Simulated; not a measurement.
## CaF2 (Fm-3m): refractive index against wavelength

The refractive index of CaF2 (Fm-3m) below the direct gap (7.56 eV on the mesh) is read from one computed spectrum, n = √(Re ε).

Symmetry: Fm-3m, No. 225, cubic system. Conventional cell: a = 5.462 Å, b = 5.462 Å, c = 5.462 Å, α = 90.00°, β = 90.00°, γ = 90.00°. Around Ca on site a lie 8 F at 2.37 Å. F on site c is surrounded by 4 Ca at 2.37 Å.

Method: PBE, independent particles, k-mesh 10×10×10 with interpolation inside its cells, Gaussian parameter 0.15 eV.

Launch of the response step: `dft run input.yaml --threads 4 --pin off --max-ram 8192MiB --backend cpu --events-out ev --progress --plain --runs-dir out`. The run took 7 s, on 4 threads of AMD EPYC 7R43 64-Core Processor (Zen 3), with other jobs on the host.

```tsv
wavelength (nm)	photon energy E (eV)	n
532	2.331	1.5541
450	2.755	1.5601
405	3.061	?
365	3.397	1.5719
308	4.025	1.5868
266	4.661	1.6064
248	4.999	1.6190
```

In the single-oscillator model n² − 1 = E₀E_d/(E₀² − E²), so 1/(n² − 1) = E₀/E_d − E²/(E₀E_d) is linear in E².

Working, on the rows shown:

| x = E² (eV²) | y = 1/(n² − 1) |
| --- | --- |
| 5.43137 | 0.706601 |
| 7.59115 | 0.697393 |
| 11.5384 | 0.67987 |
| 16.2043 | 0.65879 |
| 21.7255 | 0.632703 |
| 24.9936 | 0.616842 |

Means: x̄ = 14.581, ȳ = 0.66537. Σ(x − x̄)(y − ȳ) = -1.395, Σ(x − x̄)² = 303.9. Slope = -1.395 / 303.9 = -0.004588; intercept = ȳ − slope · x̄ = 0.73227. Turned back into n, the line misses the rows shown by at most 0.00063.

Fill in the last column of the withheld row.

At x = 9.3718 the line gives y = 0.68927, that is 1.5655. The run gave 1.5653, so the interpolation is off by 0.00021, 0.3 % of the range in the table.

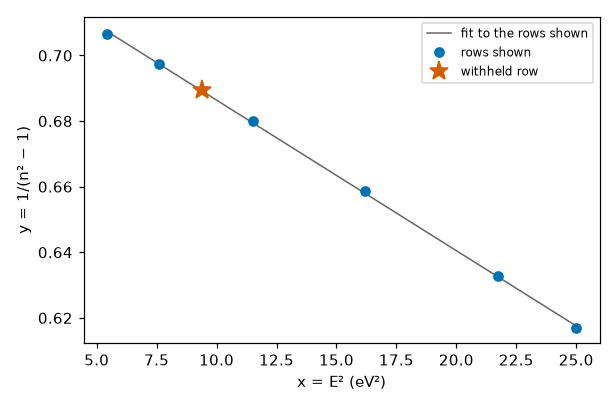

Refitted with all rows, the slope is -0.004593 and the intercept 0.73237. These give E₀ = √(intercept/−slope) = 12.63 eV and E_d = E₀/intercept = 17.2 eV; E₀ is 1.7 times the direct gap. The electronic limit at long wavelengths, without lattice vibrations, is n = √(1 + 1/intercept) = 1.538. Excitons are left out and so are local fields; PBE gaps are as a rule too small.

[Logs are printed without paths, hosts, clocks, repeated set-up lines and the standing remarks that a program may print on its own settings, such as how far it seeks lower states.]
